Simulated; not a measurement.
Single-point calculation of Al23Ga8WN32 (charge +1) (part 1 of 3)

System: Al23Ga8WN32 (defect cell, 64 atoms in the cell, total charge +1).
Method: DFT PBE, scalar-relativistic, plane waves, PAW, spin-polarised.

The structure derives from a Materials Project entry.

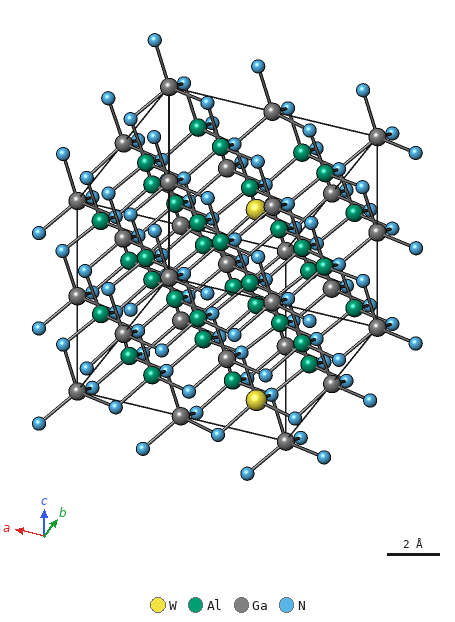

**Figure 1.** The structure (ball-and-stick view of the cell of the calculation, seen at an oblique angle; bonded neighbours outside the cell are drawn too). An atom can appear more than once, as a periodic image. Near neighbours in the periodic cell (some may lie outside the picture): W has 4 N at 2.01 Å; Al has 4 N at 1.88 to 1.89 Å; Ga has 4 N at 1.94 to 1.97 Å; N has 2 Al at 1.89 Å, 1 Ga at 1.97 Å and 1 W at 2.01 Å; N has 3 Al at 1.88 to 1.89 Å and 1 Ga at 1.94 to 1.95 Å.

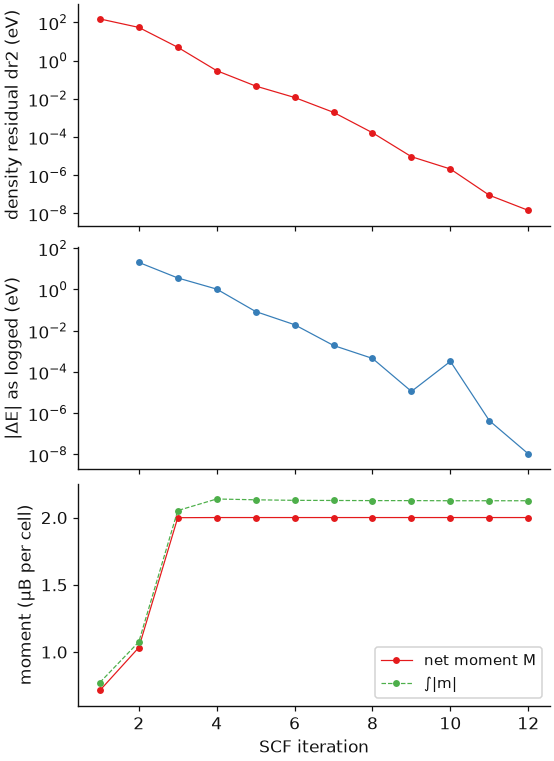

**Figure 2.** Convergence of the self-consistent field: density residual dr2, size of the energy change and magnetic moment against the SCF iteration. The residual falls at every step. The net moment goes from 0.7 to 2.0 μB per cell.

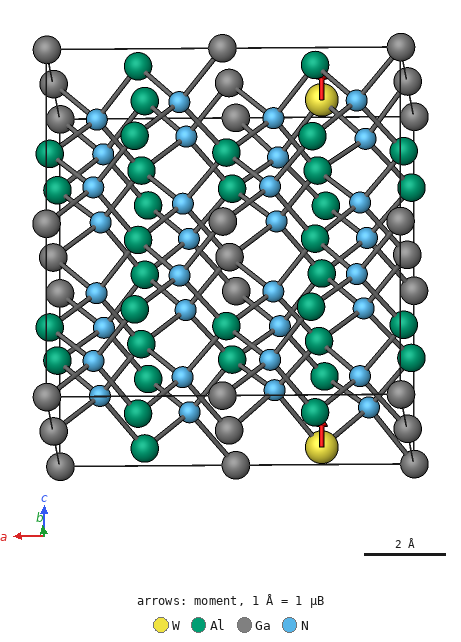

**Figure 3.** Magnetic moments of the sites as red arrows (ball-and-stick view of the cell of the calculation, seen at an oblique angle); small moments hardly show. The run is collinear, so the axis drawn is arbitrary. Site moments: W1 (0.80 μB). They are counted near the atoms and needn't add up to the moment of the cell. Atoms are counted from 1 in the order of the input.

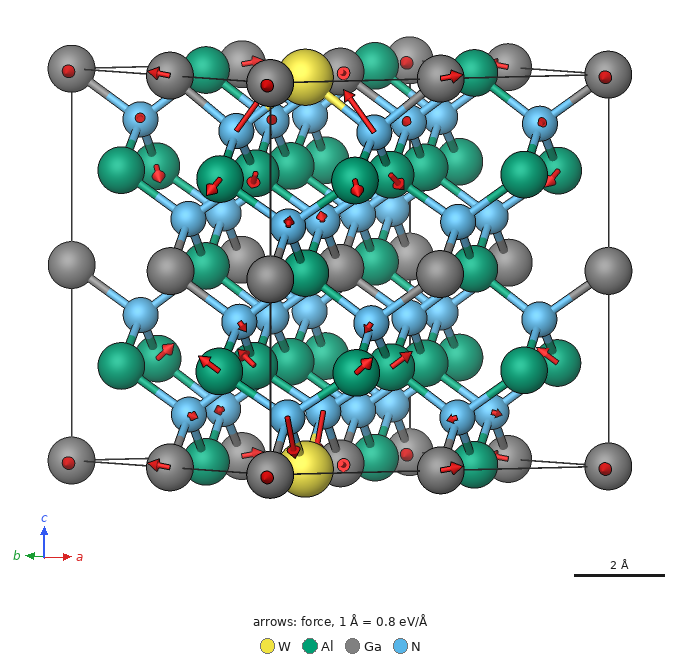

**Figure 4.** Forces on the atoms as red arrows (ball-and-stick view of the cell of the calculation, seen at an oblique angle); the smallest are left out. The largest act on N33, N42, N50 (0.97 eV/Å); N57 (0.96 eV/Å); Al10, Al11, Al12, Al18, Al22 (0.50 eV/Å); Al9, Al17, Al21 (0.49 eV/Å), among others. Atoms are counted from 1 in the order of the input and aren't labelled in the picture. The geometry is not a stationary point of this energy.

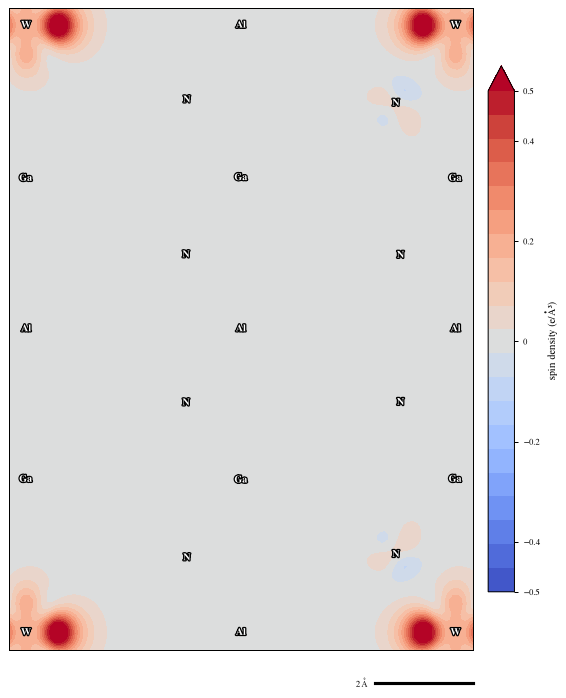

**Figure 5.** Spin density (up minus down) on the (110) plane of the calculation cell. Atoms in the plane: W, Al, Ga and N. The spin density sits on W: +0.8 μB in one cell of 64 atoms: a single local moment. The cell of the calculation (64 atoms) carries 2.0 μB net. In a PAW calculation such maps are meaningful between the atoms, not at the nuclei.

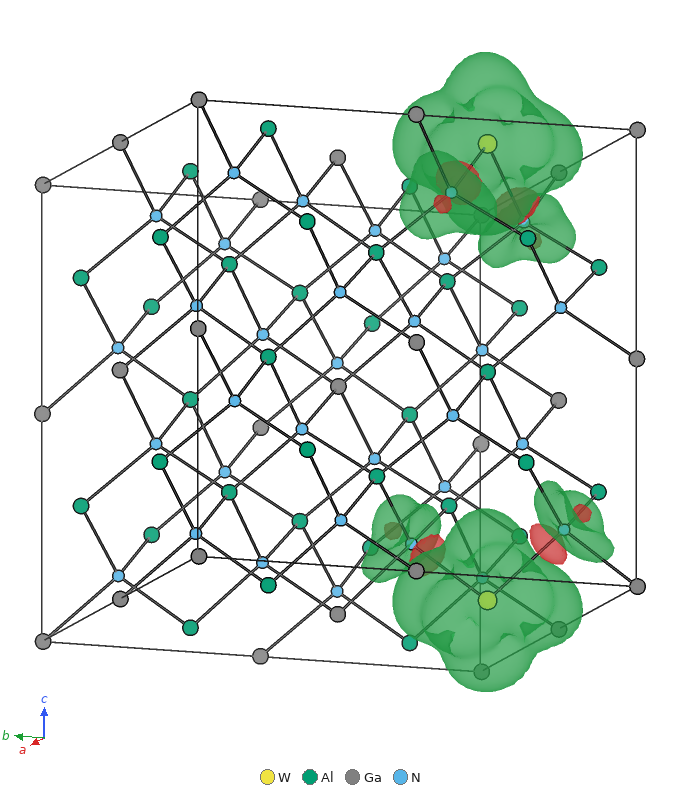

**Figure 6.** Isosurfaces of the spin density at +0.015 (green) and −0.015 e/Å³ (red), seen at an oblique angle. Sticks mark near contacts. The outline is the calculation cell. The spin density sits on W: +0.8 μB in one cell of 64 atoms: a single local moment. The cell of the calculation (64 atoms) carries 2.0 μB net.

The input that produced these results follows, with the program's output.

Input file
```yaml
crystal:
  lattice:
    - [8.802877, 0.0, 0.0]
    - [0.0, 8.802877, 0.0]
    - [0.0, 0.0, 8.802877]
  atoms:
    - { symbol: W, position: [0.2497197566, 0.2499726058, -0.0001274032], spin: 0.9 }
    - { symbol: Al, position: [0.2498298307, 0.2498496322, 0.5000391927] }
    - { symbol: Al, position: [0.2498330357, 0.7498571965, 4.13142e-05] }
    - { symbol: Al, position: [0.2498267764, 0.7498749181, 0.5000236484] }
    - { symbol: Al, position: [0.7498229712, 0.2498465255, 4.21307e-05] }
    - { symbol: Al, position: [0.7498101928, 0.2498465305, 0.5000240014] }
    - { symbol: Al, position: [0.749811869, 0.74986637, 3.93047e-05] }
    - { symbol: Al, position: [0.7498219289, 0.7498621462, 0.5000319411] }
    - { symbol: Al, position: [0.2517482927, -0.0033991438, 0.254477701] }
    - { symbol: Al, position: [0.2479072334, -0.0034042531, 0.7456220291] }
    - { symbol: Al, position: [0.2479217595, 0.5030935923, 0.2544729548] }
    - { symbol: Al, position: [0.2517419881, 0.5031618659, 0.7455637026] }
    - { symbol: Al, position: [0.7496301147, -0.0006548114, 0.2502120915] }
    - { symbol: Al, position: [0.7500098813, -0.0006509157, 0.7498634417] }
    - { symbol: Al, position: [0.7500101466, 0.5003603531, 0.2502071258] }
    - { symbol: Al, position: [0.7496194304, 0.5003672172, 0.7498598924] }
    - { symbol: Al, position: [-0.003415251, 0.2517625776, 0.2544717563] }
    - { symbol: Al, position: [-0.0034811244, 0.2479232836, 0.7455636264] }
    - { symbol: Al, position: [-0.0006808585, 0.7496710423, 0.2502048774] }
    - { symbol: Al, position: [-0.0006915851, 0.7500643605, 0.74986081] }
    - { symbol: Al, position: [0.5030903297, 0.2479265028, 0.2544844788] }
    - { symbol: Al, position: [0.5030945455, 0.2517658696, 0.7456226062] }
    - { symbol: Al, position: [0.5003371754, 0.7500550947, 0.2502110122] }
    - { symbol: Al, position: [0.5003290717, 0.7496671877, 0.7498655334] }
    - { symbol: Ga, position: [-0.002320764, -0.002297447, -0.0002312948] }
    - { symbol: Ga, position: [-0.0011907261, -0.0011508501, 0.4986689687] }
    - { symbol: Ga, position: [-0.0023849444, 0.5020679024, 0.0003172237] }
    - { symbol: Ga, position: [-0.0011984088, 0.5008772633, 0.5013881741] }
    - { symbol: Ga, position: [0.5020140782, -0.0023300753, 0.0003219071] }
    - { symbol: Ga, position: [0.5008422039, -0.0011579146, 0.5014049233] }
    - { symbol: Ga, position: [0.5019762516, 0.5019868836, -0.0002191537] }
    - { symbol: Ga, position: [0.5008366114, 0.5008692858, 0.4986743397] }
    - { symbol: "N", position: [0.3782467835, 0.3782502287, 0.1391980869], spin: 0.2 }
    - { symbol: "N", position: [0.3728190125, 0.3728514838, 0.6261309945] }
    - { symbol: "N", position: [0.3720635152, 0.8718678679, 0.1277357732] }
    - { symbol: "N", position: [0.3724016731, 0.8699122978, 0.6271204383] }
    - { symbol: "N", position: [0.871849969, 0.3720986427, 0.1277310654] }
    - { symbol: "N", position: [0.8698570032, 0.372457723, 0.6270962436] }
    - { symbol: "N", position: [0.8709682357, 0.8709957927, 0.1283834512] }
    - { symbol: "N", position: [0.8717148874, 0.8717502044, 0.6278666575] }
    - { symbol: "N", position: [0.3728159213, 0.1268608504, 0.373959975] }
    - { symbol: "N", position: [0.3782774324, 0.121406616, 0.8609207418], spin: 0.2 }
    - { symbol: "N", position: [0.3724042856, 0.6298018465, 0.3729549236] }
    - { symbol: "N", position: [0.3720625048, 0.627830241, 0.8723442085] }
    - { symbol: "N", position: [0.869884618, 0.1272802869, 0.3729454314] }
    - { symbol: "N", position: [0.8718358352, 0.1276182665, 0.8723447517] }
    - { symbol: "N", position: [0.8717140457, 0.62796599, 0.3721890962] }
    - { symbol: "N", position: [0.8709463463, 0.6287304142, 0.8716776491] }
    - { symbol: "N", position: [0.1268258207, 0.3728576333, 0.3739697229] }
    - { symbol: "N", position: [0.1213074323, 0.3783712037, 0.8608075521], spin: 0.2 }
    - { symbol: "N", position: [0.1272335823, 0.8699185197, 0.3729486652] }
    - { symbol: "N", position: [0.1275820631, 0.8718472807, 0.8723455154] }
    - { symbol: "N", position: [0.6297672861, 0.3724530785, 0.372952848] }
    - { symbol: "N", position: [0.6278246712, 0.3721026307, 0.8723491868] }
    - { symbol: "N", position: [0.6279329742, 0.8717429654, 0.3722009099] }
    - { symbol: "N", position: [0.6286849424, 0.8709885708, 0.8716788974] }
    - { symbol: "N", position: [0.1214346631, 0.1214432855, 0.1391702298], spin: 0.2 }
    - { symbol: "N", position: [0.1268358248, 0.126859621, 0.6261276066] }
    - { symbol: "N", position: [0.1275899175, 0.627828276, 0.1277364904] }
    - { symbol: "N", position: [0.1272243609, 0.6298252454, 0.6270926763] }
    - { symbol: "N", position: [0.6278134663, 0.1276201944, 0.1277376899] }
    - { symbol: "N", position: [0.6297663377, 0.1272791183, 0.6271235177] }
    - { symbol: "N", position: [0.6286786357, 0.6287077833, 0.128381201] }
    - { symbol: "N", position: [0.6279257982, 0.6279668312, 0.6278699884] }
magnetization:
  spin_polarized: true
total_charge: 1
basis:
  ecutwfc: 420
  fft_grid_basis: typed
kpoints:
  mp_grid: { grid: [2, 2, 2] }
hamiltonian:
  xc: pbe
  pseudopotentials: { kind: paw }
scf:
  occupations: { method: gaussian, width: 0.05 }
output:
  forces: true
  stress: false
  eigenvalues: true
  bader: true
  write_density: true
  volumetric_format: npy
  populations: true
```

Launched with:
```bash
dft run input.yaml --threads 8 --pin off --max-ram 16384MiB --backend cpu --events-out ev --progress --plain --runs-dir out
```

The program's output
```
Warning: at least one further symmetry operation maps every atom of the structure, as the run holds it, onto an atom to within 2.98e-5 (fractional), and is not used: no operation is sought that the atoms, as the run holds them, miss by more than 2.00e-5, twice crystal.symmetry.tolerance (1.0e-5). The run uses 1 unitary operations. The run imposes no operation that its atoms and lattice do not hold. Figures that only the operations left out would make equal are not made equal, and some can differ by far more than the structure misses those operations by: interpolated phonon frequencies and what the tetrahedron methods give by atom among them (crystal.symmetry.tolerance lists what is known). If the more symmetric structure is meant (of a frozen-density pass: in the run whose state it reads), write the positions to more decimals or symmetrise them. If the atoms are displaced on purpose, the operation is rightly left out
Engine: dft, aarch64-unknown-linux-gnu
Pseudopotentials: kind: paw
Pseudopotential: W, paw, valence charge 14, recommended cutoff 420 eV (normal), W.paw
Pseudopotential: Al, paw, valence charge 3, recommended cutoff 420 eV (normal), Al.paw
Pseudopotential: Ga, paw, valence charge 13, recommended cutoff 420 eV (normal), Ga.paw
Pseudopotential: N, paw, valence charge 5, recommended cutoff 420 eV (normal), N.paw
Functional definition: PBE
  parameter kappa = 0.804
  parameter beta = 0.06672455060314922
  exchange = pbe_x(kappa = kappa, mu = beta*pi^2/3)
  correlation = pbe_c(beta = beta)
Crystal: 64 atoms, lattice volume = 682.141 Å³
Basis set: ecut = 420 eV, 13301 PW (Γ), exchange–correlation on 120×120×120 points (8 copies of the dense FFT grid, shifted against one another)
Bands: 238, of which v1, the nominal top of the filled ones, is band 173 counted from 1 (172 counted from 0)
Symmetry: 1 space group operations
Space group: P1 (ITA 1), of the structure as read, at distance tolerance 8.8e-5 Å
Magnetic group: BNS 1.1 (UNI 1), of the structure as read, at distance tolerance 8.8e-5 Å
k-points: 8
Non-local potential: W, projectors of the file, l = 0: 3, l = 1: 2, l = 2: 2, l = 3: 1
Non-local potential: Al, projectors of the file, l = 0: 2, l = 1: 2, l = 2: 1
Non-local potential: Ga, projectors of the file, l = 0: 2, l = 1: 2, l = 2: 3, l = 3: 1
Non-local potential: N, projectors of the file, l = 0: 2, l = 1: 2, l = 2: 1
PAW form: soft (Blöchl's): semilocal exchange-correlation on the pseudo side does not see the compensation charge
PAW one-centre angular grid: W, 590 points (default); XC on 64 Gauss nodes
PAW one-centre angular grid: Al, 110 points (default); XC on 64 Gauss nodes
PAW one-centre angular grid: Ga, 590 points (default); XC on 64 Gauss nodes
PAW one-centre angular grid: N, 110 points (default); XC on 64 Gauss nodes
Initial density: superposition of atomic densities (chi_scale 0.1, normalization cell, long waves kept (reshape's long-wave potential 0.11 eV rms))
Starting moments: Σ|m| = 1.7 μB on 5 of 64 sites
Initial wavefunctions: pseudopotential atomic-orbital guess
Functional: x = pbe(κ = 0.804, μ = 0.2195149727645171), c = pbe(β = 0.06672455060314922)
```

Time and hardware: the run behind this (64 atoms in its input) needed 2.9 min of wall time on 8 threads of Arm Neoverse V1, with a peak memory of 6.4 GiB. The host was shared with other jobs. The program was a development build.
